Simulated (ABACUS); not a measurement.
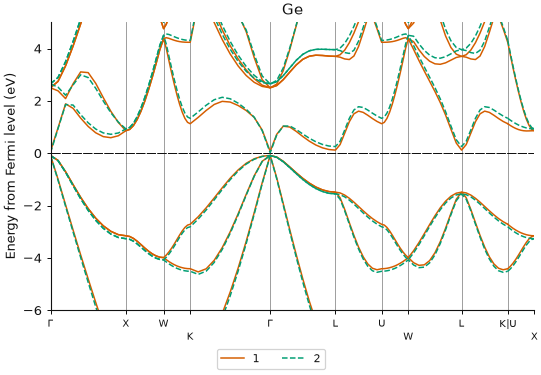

Band structures of diamond-type Ge, space group Fd-3m, 2 atoms in the primitive cell (cubic a = 5.658 Å), by two methods on the same cell. Each is counted from its own Fermi level.

> Which curve is which? The methods: PBE (ABACUS LCAO), SCAN (ABACUS).

1 is PBE (ABACUS LCAO); 2 is SCAN (ABACUS). PBE (ABACUS LCAO) gives a gap of 0.15 eV along the path and SCAN (ABACUS) gives a gap of 0.10 eV along the path.

Settings. PBE (ABACUS LCAO): PseudoDojo NC SR 0.4.1 PBE standard, DZP LCAO (the cutoffs set its grid) basis, no spin polarisation, no spin-orbit coupling, Fermi-Dirac smearing of 0.05 eV (ABACUS 3.10.1). SCAN (ABACUS): SG15 ONCV 1.2 PBE, no spin polarisation, no spin-orbit coupling, 1238 eV cutoff, Fermi-Dirac smearing of 0.05 eV (ABACUS 3.10.1).

The two runs differ in basis as well. The density is read from an earlier self-consistent run, whose mesh may be coarse. Spin-orbit coupling is left out, which matters for Ge. LDA, GGA and most meta-GGA functionals understate gaps. SCAN (ABACUS): the potentials were made for another functional. PBE (ABACUS LCAO): the atomic orbitals were generated for these runs and aren't a published set. PBE (ABACUS LCAO): the basis of atomic orbitals isn't converged, which shifts gaps and empty levels.

Cost: of two timed runs behind this (inputs of 2 atoms), the shorter took 0.5 s of wall time and the longer 53 s, on 4 MPI ranks of Intel Xeon 6975P-C (Granite Rapids) or Intel Xeon Platinum 8488C (Sapphire Rapids). Launch command: `OMP_NUM_THREADS=1 mpirun -np 4 abacus > log`. The hosts were shared with other jobs.
